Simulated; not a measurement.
# Run report: Al$_{7}$H$_{24}$ (charge −2), field-gradient calculation (part 1 of 2)

Al$_{7}$H$_{24}$ (defect cell, 31 atoms in the cell, total charge −2), computed with DFT, PBE, plane waves, PAW, spin-polarised.

The structure derives from an entry of the Crystallography Open Database. Figures and captions count atoms from 1; the log counts them from 0 in places.

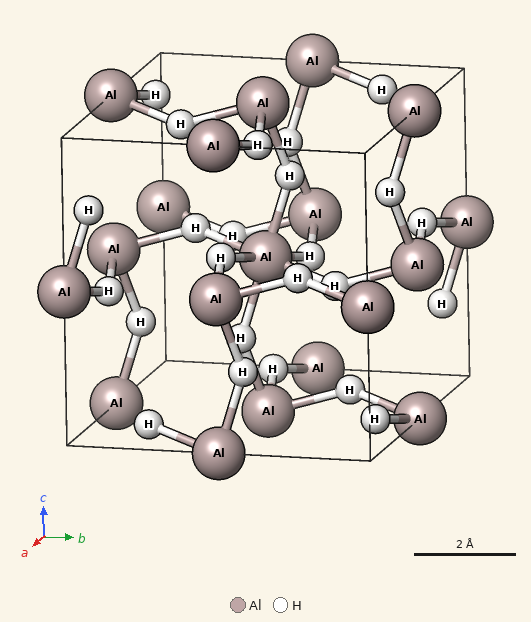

*The structure as given in the input (ball-and-stick view of the cell of the calculation, seen slightly off an axis).*

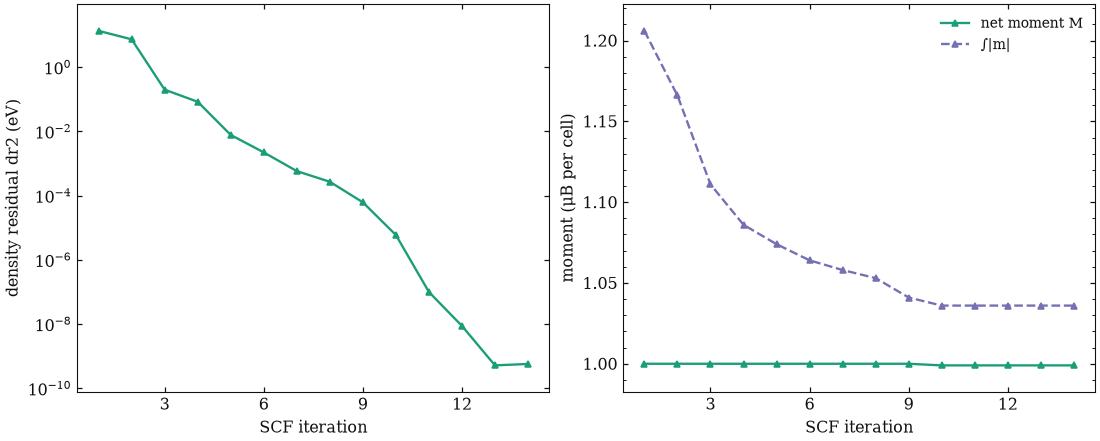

*Convergence of the self-consistent field: density residual dr2 and magnetic moment against the SCF iteration.*

The residual falls almost steadily, with no more than small rises. The net moment stays at 1.0 μB per cell.

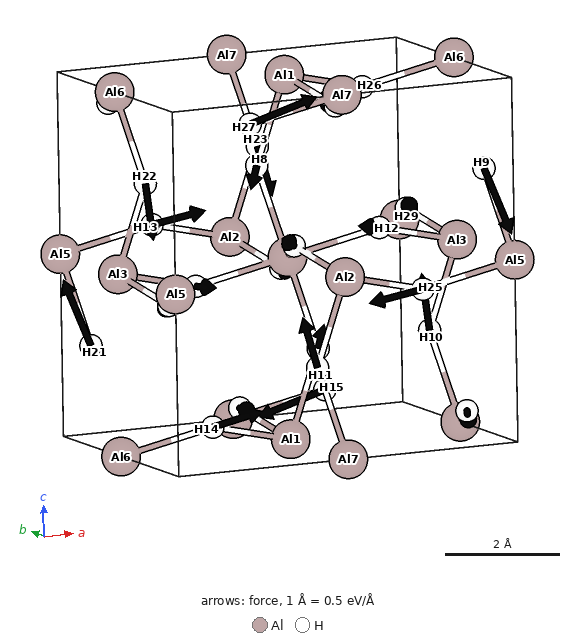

*Forces on the atoms as black arrows (ball-and-stick view of the cell of the calculation, seen slightly off an axis; atoms are numbered from 1 in the order of the input).*

The largest act on H9, H15, H18, H21, H27, H30 (0.65 eV/Å); H10, H13, H19, H22, H25, H31 (0.52 eV/Å); H11, H14, H17, H23, H26, H29 (0.47 eV/Å); H8, H12, H16, H20, H24, H28 (0.23 eV/Å). The geometry is not a stationary point of this energy.

The input that produced these results follows, with the program's output.

Input file
```yaml
crystal:
  lattice:
    - [-4.4308991506, -2.5581808173, 3.9248]
    - [4.4308991506, -2.5581808173, 3.9248]
    - [0.0, 5.1163616347, 3.9248]
  atoms:
    - { symbol: Al, position: [0.5, 0.5, 0.0] }
    - { symbol: Al, position: [0.5, 0.0, 0.5] }
    - { symbol: Al, position: [0.0, 0.5, 0.5] }
    - { symbol: Al, position: [0.5, 0.5, 0.5] }
    - { symbol: Al, position: [0.0, 0.0, 0.5] }
    - { symbol: Al, position: [0.0, 0.5, 0.0] }
    - { symbol: Al, position: [0.5, 0.0, 0.0] }
    - { symbol: H, position: [0.436, 0.564, 0.75] }
    - { symbol: H, position: [0.936, 0.064, 0.75], spin: 0.5 }
    - { symbol: H, position: [0.936, 0.564, 0.25] }
    - { symbol: H, position: [0.436, 0.064, 0.25] }
    - { symbol: H, position: [0.75, 0.436, 0.564] }
    - { symbol: H, position: [0.25, 0.936, 0.564] }
    - { symbol: H, position: [0.25, 0.436, 0.064] }
    - { symbol: H, position: [0.75, 0.936, 0.064], spin: 0.5 }
    - { symbol: H, position: [0.564, 0.75, 0.436] }
    - { symbol: H, position: [0.064, 0.25, 0.436] }
    - { symbol: H, position: [0.064, 0.75, 0.936], spin: 0.5 }
    - { symbol: H, position: [0.564, 0.25, 0.936] }
    - { symbol: H, position: [0.564, 0.436, 0.25] }
    - { symbol: H, position: [0.064, 0.936, 0.25], spin: 0.5 }
    - { symbol: H, position: [0.064, 0.436, 0.75] }
    - { symbol: H, position: [0.564, 0.936, 0.75] }
    - { symbol: H, position: [0.25, 0.564, 0.436] }
    - { symbol: H, position: [0.75, 0.064, 0.436] }
    - { symbol: H, position: [0.75, 0.564, 0.936] }
    - { symbol: H, position: [0.25, 0.064, 0.936], spin: 0.5 }
    - { symbol: H, position: [0.436, 0.25, 0.564] }
    - { symbol: H, position: [0.936, 0.75, 0.564] }
    - { symbol: H, position: [0.936, 0.25, 0.064], spin: 0.5 }
    - { symbol: H, position: [0.436, 0.75, 0.064] }
magnetization:
  spin_polarized: true
total_charge: -2
kpoints:
  mp_grid: { grid: [3, 3, 3] }
scf:
  occupations: { method: fermi_dirac, width: 0.01 }
  eigensolver: { kind: davidson }
  n_extra_bands: 1
  algorithm: direct_min
hamiltonian:
  xc: pbe
  pseudopotentials: { kind: paw }
output:
  forces: true
  stress: true
  populations: true
  efg:
    quadrupole_moments_barn: { Al: 0.1466, H: 0.00285783 }
    contact_densities: true
```

Launch command:
```bash
dft run input.yaml --threads 1 --pin off --max-ram 2560MiB --backend cpu --events-out ev --progress --plain --runs-dir out
```

Output
```
Warning: the band count 25 (scf.n_extra_bands) hosts the net moment |M| = 3.0000 μB (N_el = 47) but caps the reachable moment at 2·n_bands − N_el = 3.0000 μB, below the 56 bands that the automatic rule leaves for it — a moment growing past the seed, or the majority channel's smearing tail, pins there with fewer empty majority states than that count leaves; raise or omit scf.n_extra_bands unless the cap is intended
scf.n_extra_bands = 1 over 24 filled bands (N_el = 47.0): the run solves 25 bands
Engine: dft, x86_64-unknown-linux-gnu
Pseudopotentials: kind: paw
Pseudopotential: Al, paw, valence charge 3, recommended cutoff 420 eV (normal), Al.paw
Pseudopotential: H, paw, valence charge 1, recommended cutoff 420 eV (normal), H.paw
Functional definition: PBE
  parameter kappa = 0.804
  parameter beta = 0.06672455060314922
  exchange = pbe_x(kappa = kappa, mu = beta*pi^2/3)
  correlation = pbe_c(beta = beta)
Crystal: 31 atoms, lattice volume = 266.927 Å³
Basis set: ecut = 420 eV, 5251 PW (Γ), exchange–correlation on 90×90×90 points (8 copies of the dense FFT grid, shifted against one another)
Bands: 25, of which v1, the nominal top of the filled ones, is band 24 counted from 1 (23 counted from 0)
Symmetry: 6 space group operations
Space group: R-3 (ITA 148), of the structure as read, at distance tolerance 6.4e-5 Å
Magnetic group: BNS 148.17 (UNI 1247), of the structure as read, at distance tolerance 6.4e-5 Å
k-points: 6 of 27
Non-local potential: Al, projectors of the file, l = 0: 2, l = 1: 2, l = 2: 1
Non-local potential: H, projectors of the file, l = 0: 2, l = 1: 1
PAW form: soft (Blöchl's): semilocal exchange-correlation on the pseudo side does not see the compensation charge
PAW one-centre angular grid: Al, 110 points (default); XC on 64 Gauss nodes
PAW one-centre angular grid: H, 110 points (default); XC on 64 Gauss nodes
Initial density: superposition of atomic densities (chi_scale 0.1, normalization cell, long waves kept (reshape's long-wave potential 0.04 eV rms))
Starting moments: Σ|m| = 3 μB on 6 of 31 sites
Initial wavefunctions: pseudopotential atomic-orbital guess
Functional: x = pbe(κ = 0.804, μ = 0.2195149727645171), c = pbe(β = 0.06672455060314922)
iter 1 solved again at ethr=2.75e-2 eV; its pass at ethr=1.00e-1 eV (dr2=1.29e1 eV) is discarded
SCF iter   1: F=—  HF=-4136.659159 eV  |F-HF|=—  |Δ(HF+E_count)|=         —  Δρ=4.36e-2 (↑3.98e-2 ↓4.36e-2)  dr2=1.36e1  dr2_m=2.31e-1  M=1.000 μB ∫|m|=1.206 μB  β_m=0.30  ethr=2.75e-2  ⟨swp⟩=3.2  Hψ=1851  notcnv=0
preconditioner: auto → Resta (q_TF=auto, 2.043 Å⁻¹)  ε∞=6.7  [insulator: Δε(μ)=0.035 eV  Ē_g=6.515 eV  σ=0.010 eV  W_gap=0.71  n_scr=32 (ndim 8)  ℏωp=15.6 eV  f_vac=0.000  D(μ)=8.20/eV (n_scr^D=62)  ε∞_Penn≈6.7]
spin=Collinear: Resta preconditioning applied to the charge; magnetization (m = ρ↑ − ρ↓) channel mixes plain (no charge-response kernel on spin).
SCF iter   2: F=—  HF=-4135.211463 eV  |F-HF|=—  |Δ(HF+E_count)|=    1.45e0  Δρ=3.17e-2 (↑2.89e-2 ↓3.17e-2)  dr2=7.41e0  dr2_m=1.23e-1  M=1.000 μB ∫|m|=1.166 μB  β_m=0.30  ethr=2.75e-2  ⟨swp⟩=2.0  Hψ=600  notcnv=0
iter 3 solved again at ethr=3.12e-4 eV; its pass at ethr=1.58e-2 eV (dr2=1.47e-1 eV) is discarded
SCF iter   3: F=—  HF=-4133.313695 eV  |F-HF|=—  |Δ(HF+E_count)|=    1.90e0  Δρ=9.27e-3 (↑9.27e-3 ↓7.43e-3)  dr2=2.00e-1  dr2_m=8.82e-2  M=1.000 μB ∫|m|=1.111 μB  β_m=0.30  ethr=3.12e-4  ⟨swp⟩=6.0  Hψ=1709  notcnv=0  defer=7
eigensolver tolerance schedule calibrated: the retry pair's looser diagonalisation under-reported the residual by θ = 0.26 (0.16/decade); ethr = c·dr2/N_el runs at the constant in force after the calibration composes with the one it found (an armed cap, an earlier calibration), c = 4.1e-2
SCF iter   4: F=—  HF=-4133.375542 eV  |F-HF|=—  |Δ(HF+E_count)|=   6.18e-2  Δρ=5.76e-3 (↑5.76e-3 ↓5.27e-3)  dr2=8.41e-2  dr2_m=4.83e-2  M=1.000 μB ∫|m|=1.086 μB  β_m=0.30  ethr=1.76e-4  ⟨swp⟩=3.2  Hψ=672  notcnv=0
SCF iter   5: F=—  HF=-4133.457531 eV  |F-HF|=—  |Δ(HF+E_count)|=   8.20e-2  Δρ=3.63e-3 (↑3.12e-3 ↓3.63e-3)  dr2=7.80e-3  dr2_m=2.56e-2  M=1.000 μB ∫|m|=1.074 μB  β_m=0.30  ethr=7.40e-5  ⟨swp⟩=4.2  Hψ=937  notcnv=0
SCF iter   6: F=—  HF=-4133.476989 eV  |F-HF|=—  |Δ(HF+E_count)|=   1.95e-2  Δρ=2.60e-3 (↑2.46e-3 ↓2.60e-3)  dr2=2.23e-3  dr2_m=1.53e-2  M=1.000 μB ∫|m|=1.064 μB  β_m=0.30  ethr=6.86e-6  ⟨swp⟩=4.9  Hψ=917  notcnv=0  defer=2
SCF iter   7: F=—  HF=-4133.490552 eV  |F-HF|=—  |Δ(HF+E_count)|=   1.36e-2  Δρ=2.02e-3 (↑2.02e-3 ↓1.86e-3)  dr2=5.83e-4  dr2_m=9.05e-3  M=1.000 μB ∫|m|=1.058 μB  β_m=0.30  ethr=1.96e-6  ⟨swp⟩=5.2  Hψ=1152  notcnv=0  defer=1
Mixer restart at iter 7: flushing history
spin-set hold released at iteration 7 (site moments contracting): the magnetisation degrees of freedom join the quasi-Newton model from the next iteration; the mixer history was flushed
SCF iter   8: F=—  HF=-4133.497113 eV  |F-HF|=—  |Δ(HF+E_count)|=   6.56e-3  Δρ=1.54e-3 (↑1.54e-3 ↓1.44e-3)  dr2=2.71e-4  dr2_m=5.35e-3  M=1.000 μB ∫|m|=1.053 μB  ethr=5.13e-7  ⟨swp⟩=5.1  Hψ=966  notcnv=0
Mixer restart at iter 8: flushing history
SCF iter   9: F=—  HF=-4133.506237 eV  |F-HF|=—  |Δ(HF+E_count)|=   9.12e-3  Δρ=3.76e-4 (↑3.76e-4 ↓3.28e-4)  dr2=6.21e-5  dr2_m=2.93e-4  M=1.000 μB ∫|m|=1.041 μB  ethr=2.38e-7  ⟨swp⟩=6.6  Hψ=1365  notcnv=0
SCF iter  10: F=—  HF=-4133.506861 eV  |F-HF|=—  |Δ(HF+E_count)|=   6.24e-4  Δρ=4.07e-5 (↑4.07e-5 ↓1.97e-5)  dr2=5.96e-6  dr2_m=1.59e-6  M=0.999 μB ∫|m|=1.036 μB  ethr=5.46e-8  ⟨swp⟩=4.4  Hψ=1032  notcnv=0
SCF iter  11: F=—  HF=-4133.506865 eV  |F-HF|=—  |Δ(HF+E_count)|=   3.89e-6  Δρ=3.30e-6 (↑3.30e-6 ↓2.72e-6)  dr2=1.00e-7  dr2_m=9.01e-9  M=0.999 μB ∫|m|=1.036 μB  ethr=5.24e-9  ⟨swp⟩=3.2  Hψ=861  notcnv=0
SCF iter  12: F=—  HF=-4133.506865 eV  |F-HF|=—  |Δ(HF+E_count)|=   2.29e-8  Δρ=7.93e-7 (↑5.87e-7 ↓7.93e-7)  dr2=8.77e-9  dr2_m=4.27e-10  M=0.999 μB ∫|m|=1.036 μB  ethr=8.81e-11  ⟨swp⟩=4.7  Hψ=1047  notcnv=0
SCF iter  13: F=-4133.506865 eV  HF=-4133.506865 eV  |F-HF|=3.06e-10  |Δ(HF+E_count)|=   1.42e-9  Δρ=1.94e-7 (↑1.94e-7 ↓1.79e-7)  dr2=5.18e-10  dr2_m=3.50e-11  M=0.999 μB ∫|m|=1.036 μB  ethr=7.71e-12  ⟨swp⟩=4.0  Hψ=905  notcnv=0
SCF iter  14: F=-4133.506865 eV  HF=-4133.506865 eV  |F-HF|=3.49e-10  |Δ(HF+E_count)|=  3.00e-11  Δρ=2.01e-7 (↑2.01e-7 ↓1.86e-7)  dr2=5.74e-10  dr2_m=3.71e-11  M=0.999 μB ∫|m|=1.036 μB  ethr=1.00e-12  ⟨swp⟩=5.0  Hψ=1228  notcnv=0
SCF 1 converged in 14 iterations: F = -4133.506865 eV  dr2 = 5.74e-10
  greatest PAW one-centre occupation: 0.422 electrons in one spin orbital (limit 2), on the Al atom at site 4 (counted from 0), in its partial waves of l = 0
SCF converged after 14 iterations
Magnetization: 0.9993 μB (23.9997 up, 23.0003 down)
Absolute magnetization: 1.0373 μB (∫|ρ↑−ρ↓|, with the PAW one-centre terms)
Spin contamination: 0.0027 ħ² per cell (⟨S²⟩ above its minimum at these occupations)
Per-site moments (μB) at R_I (Å): [(0.0012272349950854745, 0.7049395226168358), (0.0012272349950854823, 0.7049395226168358), (0.001227234995085481, 0.7049395226168358), (-0.00020776517757013516, 0.7049395226168358), (0.0034402522937674544, 0.7049395226168357), (0.0034402522937674344, 0.7049395226168355), (0.0034402522937674557, 0.7049395226168358), (0.0027506972125368556, 0.7049395226168358), (0.07663736845589397, 0.7049395226168361), (0.014630409034559087, 0.7049395226168355), (0.016658224128730508, 0.7049395226168359), (0.0027506972125368313, 0.7049395226168358), (0.014630409034559087, 0.7049395226168358), (0.016658224128730522, 0.7049395226168358), (0.07663736845589389, 0.7049395226168358), (0.0027506972125368187, 0.7049395226168358), (0.016658224128730532, 0.7049395226168358), (0.07663736845589379, 0.7049395226168357), (0.014630409034559089, 0.7049395226168358), (0.0027506972125368482, 0.7049395226168358), (0.07663736845589396, 0.7049395226168359), (0.014630409034559111, 0.7049395226168359), (0.016658224128730543, 0.7049395226168358), (0.002750697212536827, 0.7049395226168358), (0.014630409034559078, 0.7049395226168357), (0.016658224128730494, 0.7049395226168355), (0.07663736845589392, 0.7049395226168358), (0.0027506972125368456, 0.7049395226168359), (0.016658224128730508, 0.7049395226168358), (0.07663736845589382, 0.7049395226168358), (0.014630409034559082, 0.7049395226168358)]
Free energy (F): -4133.506865 eV
Harris-Foulkes:  -4133.506865 eV  (|F-HF|=3.49e-10)
Internal energy: -4133.504305 eV  (E = F + TS)
E sigma→0 (E₀):  -4133.505585 eV
Entropy (-TS):   -0.002560 eV (-0.083 meV/atom)
Fermi energy:    1.559951 eV
```

Cost: the run behind this (31 atoms in its input) took 41 s of wall time on one thread of Intel Xeon Platinum 8488C (Sapphire Rapids). The machine was shared, and the program was a development build.
